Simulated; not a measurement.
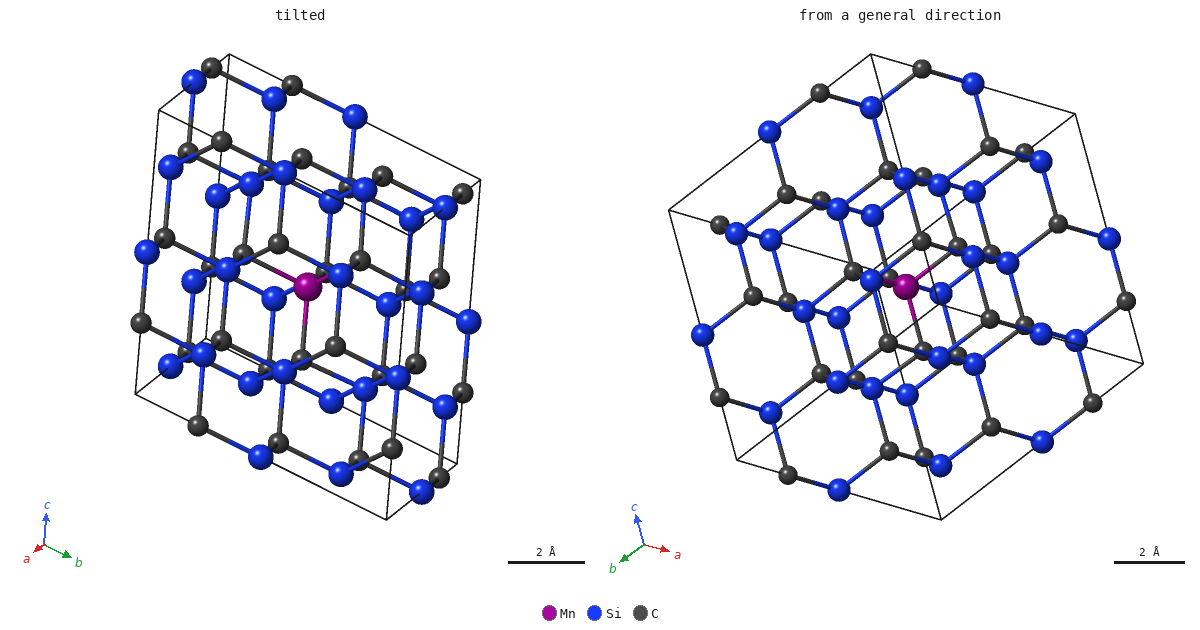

The image is a ball-and-stick drawing of a crystal, viewed slightly off an axis and from a general direction. One supercell is framed, with atoms on its boundary repeated. The host is SiC, in a cell of 32 sites, and the cell is neutral.

### Identify the point defect.

Manganese on a silicon site (a substitutional impurity). It is bonded to four C in a tetrahedral arrangement at about 1.9 Å.

Electronic-structure method: DFT PBE, scalar-relativistic, plane waves, PAW. Parameters: 420 eV cutoff, Brillouin-zone sampling on a 2×2×2 mesh, Gaussian smearing of 0.01 eV, collinear spins.

### Does the cell have a net magnetic moment?

Yes, 3.0 μB in the cell.

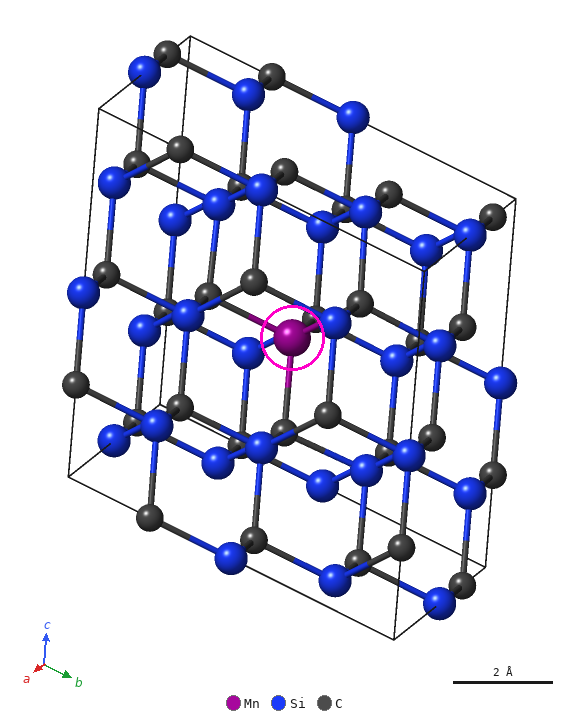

The same cell with a ring at the defect's site.

The atoms were relaxed in the host's cell with the program, DFT PBE, scalar-relativistic, plane waves, PAW.

Time and hardware: a run of the PBE relaxation behind this (32 atoms in its input) needed 30 s on 4 threads of Arm Neoverse N1, with a peak memory of 1.1 GiB. The machine was shared, and the program was a development build.
